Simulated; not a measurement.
# Si seen along its three axes

Si, hexagonal, space group P6₃/mmc (No. 194); a = 3.802 Å and c = 6.289 Å. The picture shows the structure after relaxing cell and atoms with LDA.

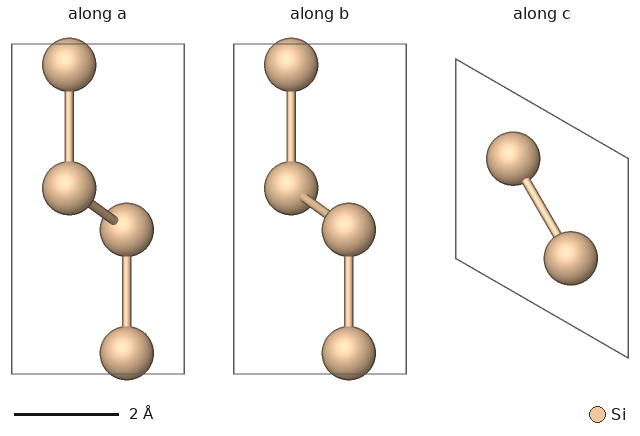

Down c the outline of the cell is a rhombus with angles of 60° and 120°, 3.80 Å on a side. The other two views show the cell's height c = 6.29 Å.

Atoms that lie behind one another merge in such a view: the 4 balls drawn show at 4 places down a, 4 places down b and 2 places down c.

This is not the usual form of Si, which has the space group Fd3̄m.

The run (cell relaxation, LDA, Si, 4 atoms, k-mesh 12×12×6, cutoff 420 eV) took 3.7 s on 4 threads of Arm Neoverse V2, shared host.
